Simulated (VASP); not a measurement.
# Lattice of CrO2 across functionals and dispersion corrections, part 3 of 3

Aim: relax CrO2 at several levels and hold each cell against experiment. The start is a cell from a database of measured crystal structures.

VASP 6.6.1, plane waves and PAW; the level of theory is named at each step.

Still holding for the runs below: The magnetic state follows from one typed start and may not be the lowest. The k-mesh is coarse for a metal. Oxides and halides of Cr are often magnetic insulators, and a metal at this level, without U or exact exchange, may be an artefact.

So far. Step 3 (Relaxation with LDA): It ends at 9.046 Å³/atom, -4.8 % from the start, with 0.10 GPa left. The conventional cell has a = 4.358 and c = 2.857 Å. The largest moment is 1.98 μB. Step 4 (Relaxation with r2SCAN): It ends at 9.452 Å³/atom, -0.5 % from the start, with -0.02 GPa left. The conventional cell has a = 4.411 and c = 2.915 Å. The largest moment is 2.36 μB.

## Step 5: Relaxation with PBE + D3(BJ)

This step: PBE with D3(BJ), spin-polarised from a ferromagnetic start; plane waves and PAW (Cr_pv, O) (VASP 6.6.1).

A dispersion term adds the long-range attraction that semilocal functionals lack. D3 with Becke-Johnson damping keeps a finite attraction at short range.

The input, INCAR:

```
SYSTEM = CrO2
PREC = Accurate
ENCUT = 560
EDIFF = 1E-06
NELM = 100
ISMEAR = -1
SIGMA = 0.05
LREAL = .FALSE.
ALGO = Normal
GGA = PE
IVDW = 12
NBANDS = 37
ISPIN = 2
MAGMOM = 3 3 0 0 0 0
LASPH = .TRUE.
LMAXMIX = 4
LORBIT = 11
LWAVE = .FALSE.
LCHARG = .FALSE.
KPAR = 2
IBRION = 2
NSW = 60
ISIF = 3
EDIFFG = -0.01
```

The input, POSCAR:

```
CrO2
1.0
    4.4210000000      0.0000000000      0.0000000000
    0.0000000000      4.4210000000      0.0000000000
    0.0000000000      0.0000000000      2.9170000000
Cr O
2 4
Direct
    0.0000000000      0.0000000000      0.0000000000
    0.5000000000      0.5000000000      0.5000000000
    0.3010000000      0.3010000000      0.0000000000
    0.1990000000      0.8010000000      0.5000000000
    0.6990000000      0.6990000000      0.0000000000
    0.8010000000      0.1990000000      0.5000000000
```

The input, KPOINTS:

```
Automatic mesh
0
Gamma
5 5 8
0 0 0
```

Potentials, in the order of the species: Cr_pv and O (PBE family, release 64).

Launch:

```sh
$ mpirun -np 2 vasp_std
```

The program printed:

```text
[... set-up lines as in an earlier step ...]
 entering main loop
       N       E                     dE             d eps       ncg     rms          rms(c)
[... 17 cycles as in an earlier step ...]
   1 F= -.51477070E+02 E0= -.51470266E+02  d E =-.514771E+02  mag=     3.9999
[...]
2 F= -.51483573E+02 E0= -.51476685E+02  d E =-.650287E-02  mag=     4.0000
[...]
3 F= -.51483580E+02 E0= -.51476691E+02  d E =-.650969E-02  mag=     4.0000
[...]
4 F= -.51483700E+02 E0= -.51476886E+02  d E =-.120558E-03  mag=     4.0000
[...]
5 F= -.51484074E+02 E0= -.51477225E+02  d E =-.494516E-03  mag=     4.0000
[...]
reached required accuracy - stopping structural energy minimisation
```

Wall time 3.9 min (2 MPI ranks of Intel Xeon Platinum 8259CL at 2.50GHz (Skylake/Cascade Lake), shared host); peak memory 0.53 GiB.

Parts of OUTCAR (step 5):

```text
 Edisp (eV)   -1.12842

 Edisp (eV)   -1.13174

  Total      -0.02837    -0.02837     0.02519     0.00000     0.00000     0.00000
  in kB      -0.79678    -0.79678     0.70729     0.00000     0.00000     0.00000
  external pressure =       -0.30 kB  Pullay stress =        0.00 kB

 POSITION                                       TOTAL-FORCE (eV/Angst)
 -----------------------------------------------------------------------------------
      4.42461      0.00000      0.00000         0.000000      0.000000      0.000000
      2.21230      2.21230      1.45719        -0.000000      0.000000      0.000000
      1.34123      1.34123      0.00000         0.001711      0.001711     -0.000000
      0.87108      3.55353      1.45719        -0.001711      0.001711      0.000000
      3.08338      3.08338      0.00000        -0.001711     -0.001711      0.000000
      3.55353      0.87108      1.45719         0.001711     -0.001711      0.000000
 -----------------------------------------------------------------------------------
    total drift:                                0.000000      0.000000     -0.000000

  FREE ENERGIE OF THE ION-ELECTRON SYSTEM (eV)
  ---------------------------------------------------
  free  energy   TOTEN  =       -51.4840741362 eV

  energy  without entropy=      -51.4703757014  energy(sigma->0) =      -51.47722492

 magnetization (x)
# of ion       s       p       d       tot
------------------------------------------
    1        0.024   0.032   2.041   2.097
    2        0.024   0.032   2.041   2.097
    3       -0.003  -0.071   0.000  -0.074
    4       -0.003  -0.071   0.000  -0.074
    5       -0.003  -0.071   0.000  -0.074
    6       -0.003  -0.071   0.000  -0.074
--------------------------------------------------
tot          0.038  -0.219   4.081   3.899

[... 2 parts as in an earlier step ...]

[... 2 further parts left out ...]
[key lines of the parts left out:]
E-fermi :   5.6719
```

Step by step:

```
step  energy less that of the first step (eV)  largest force (eV/Å)  pressure (GPa)  volume (Å³)
   1                                   0.0000                0.2564           -0.30        57.01
   2                                  -0.0065                0.0092            0.82        56.87
   3                                  -0.0065                0.0176            0.76        56.87
   4                                  -0.0066                0.0114           -0.67        57.22
   5                                  -0.0070                0.0024           -0.03        57.06
```

```
conventional cell, symmetrised  before  after  change
                         a (Å)   4.421  4.425  +0.1 %
                         b (Å)   4.421  4.425  +0.1 %
                         c (Å)   2.917  2.914  -0.1 %
              volume (Å³/atom)    9.50   9.51  +0.1 %
```

The atoms that moved most (Å, as changes of fractional coordinates times the final cell):

```
atom      dx      dy     dz  length
  O4  -0.009   0.009  0.000   0.013
  O6   0.009  -0.009  0.000   0.013
  O5  -0.009  -0.009  0.000   0.013
  O3   0.009   0.009  0.000   0.013
```

Final coordinates:

```
Cr O
1.0
     4.42461    0.00000    0.00000
     0.00000    4.42461    0.00000
     0.00000    0.00000    2.91438
Cr O
2 4
Direct
  0.00000 0.00000 0.00000
  0.50000 0.50000 0.50000
  0.30313 0.30313 0.00000
  0.19687 0.80313 0.50000
  0.69687 0.69687 0.00000
  0.80313 0.19687 0.50000
```

Spin moment in the PAW sphere by atom:

```
atom  spin moment in the PAW sphere (μB)
 Cr1                                2.10
 Cr2                                2.10
  O3                               -0.07
  O4                               -0.07
  O5                               -0.07
  O6                               -0.07
```

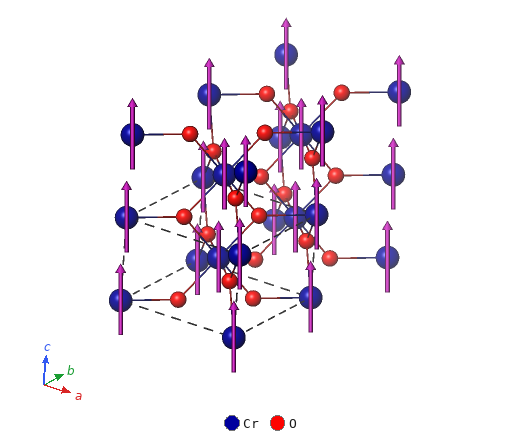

Spin moment in the PAW sphere as arrows, the longest 2.10 μB. Up and down stand for the sign. Arrows give size and sign along the axis of quantisation, drawn up and down the page. 1×2×2 cells are drawn. Some periodic images of atoms are drawn too.

It ends at 9.509 Å³/atom, +0.1 % from the start, with -0.03 GPa left. The conventional cell has a = 4.425 and c = 2.914 Å. The largest moment is 2.10 μB. Against plain PBE, the dispersion term moves a by -0.5 % and c by -0.3 %.

## Step 6: The cells as a table

This step: relaxed cells at several levels; plane waves and PAW (VASP 6.6.1).

Derived from the runs above.

Lengths are those of the conventional cell; cost is the wall time of each run, as given at its step, times its ranks, without the set-up around it. Results by level, by row:

```
       level  volume (Å³/atom)  change from the start (%)  a (Å)  c (Å)  largest site moment (μB)  cost (core minutes)
         PBE              9.64                        1.4  4.448  2.924                     2.108                 5.43
         LDA              9.05                       -4.8  4.358  2.857                     1.979                  5.5
      r2SCAN              9.45                       -0.5  4.411  2.915                     2.359                 41.9
PBE + D3(BJ)              9.51                        0.1  4.425  2.914                     2.097                 7.77
```

## Step 7: What came out

| Quantity | Value |
| --- | --- |
| volume, PBE | 9.640 Å³/atom |
| volume, LDA | 9.046 Å³/atom |
| volume, r2SCAN | 9.452 Å³/atom |
| volume, PBE + D3(BJ) | 9.509 Å³/atom |

For CrO2 the levels give volumes between 9.046 Å³/atom (LDA) and 9.640 Å³/atom (PBE), a spread of 6.6 %, while the cost of the finished runs spans a factor of 7.7. Within 1 % of experiment on every length: PBE, r2SCAN and PBE + D3(BJ). The nearest, PBE + D3(BJ), is among the cheap ones. Thermal and zero-point expansion, often some tenths of a per cent in length, bear on this order: with the measured lengths lowered by an assumed 0.4 % the nearest becomes r2SCAN. The costs hold the number of ionic steps as well as the price of the functional. Adding D3(BJ) to PBE changes the volume by -1.4 % (a by -0.5 % and c by -0.3 %). Within 0.02 Å all end in space group P4_2/mnm; the runs can't lower the symmetry of the start. The k-sampling is coarse for a metal, so the Fermi level, moments, pressures and the shape of the cell carry errors. Only the typed magnetic starts were tried, so the magnetic ground state may differ and with it the other results. The largest site moment differs between levels, from 1.98 μB (LDA) to 2.36 μB (r2SCAN); larger moments and larger volumes go together in magnets, so the two can't be judged apart. Each is a single relaxation on the plane waves of the start cell, so larger changes of volume carry a basis-set error that was not tested here.

Calculation against experiment:

| quantity | measured | PBE | LDA | r2SCAN | PBE + D3(BJ) |
| --- | --- | --- | --- | --- | --- |
| lattice constant a (Å) | 4.421 | 4.448 (+0.6 %) | 4.358 (-1.4 %) | 4.411 (-0.2 %) | 4.425 (+0.1 %) |
| lattice constant c (Å) | 2.916 | 2.924 (+0.3 %) | 2.857 (-2.0 %) | 2.915 (-0.0 %) | 2.914 (-0.1 %) |

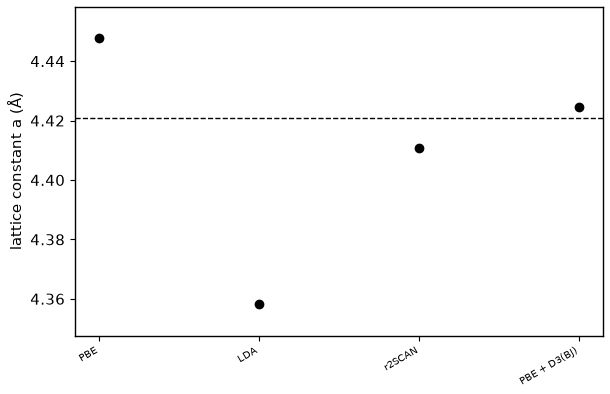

The lattice constant a by level; the dashed line is the measured value.

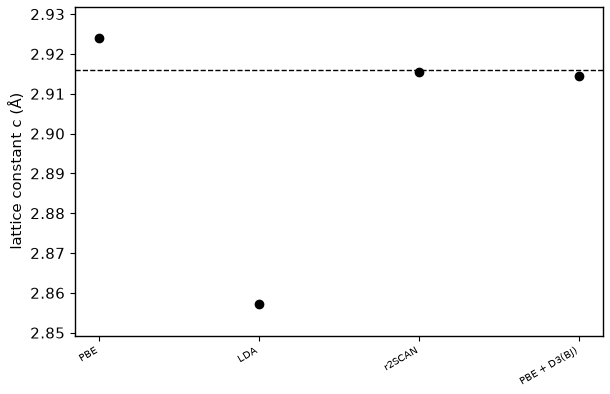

The lattice constant c by level; the dashed line is the measured value.

Measured values from arxiv:2401.13951 (2024).

Verdict: For the lattice constant a, of the levels listed nearest comes PBE + D3(BJ) (+0.1 %) and farthest LDA (-1.4 %). For the lattice constant c, of the levels listed nearest comes r2SCAN (-0.0 %) and farthest LDA (-2.0 %). The magnetic state of these runs (an ordered one) need not be that of the sample, so the match is not graded. Zero-point motion and thermal expansion are not in the computed lattice constants.

[Lines on the potential files, build, host, timing and source positions are cut from VASP's logs without a mark.]

[Logs are printed without paths, hosts, clocks, repeated set-up lines and the standing remarks that a program may print on its own settings, such as how far it seeks lower states.]

[Hosts, paths, dates, database ids (printed as entryN), source tags and the programs' standing remarks are cut or masked in the printed files.]

[A measured line is paired with the nearest computed mode of its activity, which favours agreement.]

[In band tables of VASP the shares of atoms and orbitals are scaled to a sum of 1 inside the atoms' spheres.]
